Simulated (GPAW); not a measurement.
The F K edge of atom 2 in CaF2 (Fluorite, Fm-3m), with 4 Ca at 2.37 Å (tetrahedral, site symmetry -43m), was computed in 2 ways: excited-electron core hole (neutral cell) and full core hole (charged cell). Program and functional: GPAW, revPBE, Gaussian full width 0.9 eV up to 4 eV, rising linearly to 3.5 eV at 25 eV; cells of 18 atoms.

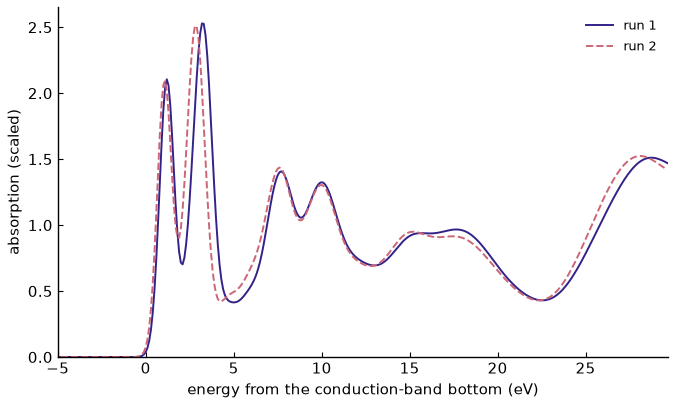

Each run is counted from its own lowest empty level or Fermi level and scaled to a mean of 1 over its first 20 eV.

Q: Which run is which?

Run 1: excited-electron core hole (neutral cell) (area from −2 to 6 eV 6.6, main maxima 1.2 eV (2.11), 3.2 eV (2.53), 7.7 eV (1.41) and 10.0 eV (1.32)). Run 2: full core hole (charged cell) (area from −2 to 6 eV 6.6, main maxima 1.1 eV (2.09), 2.8 eV (2.51), 7.6 eV (1.44) and 10.0 eV (1.30)). 

What the underlying runs cost (GPAW, revPBE, CaF2, cutoff 500 eV), all on 4 MPI ranks of Arm Neoverse V2, shared host:

| run | atoms | k-mesh | spectrum's k-mesh | empty bands | core hole | wall time |
| --- | --- | --- | --- | --- | --- | --- |
| SCF | 3 | 8×8×8 | – | – | – | 4 s |
| core-level spectrum | 18 | 3×2×3 | 3×3×3 | 148 | FCH | 2.5 min |
| core-level spectrum | 18 | 3×2×3 | 3×3×3 | 148 | XCH | 2.8 min |

[Hosts, paths, dates, database ids (printed as entryN), source tags and the programs' standing remarks are cut or masked in the printed files.]

[Lists of maxima count a maximum above −3 eV only where it reaches 4 % of the highest in the window and stands out from its surroundings by 2 % of it (1.5 % where it reaches 55 %); shoulders and weaker maxima are passed over, and of the rest the first, up to two pre-edge ones and the few strongest are named.]
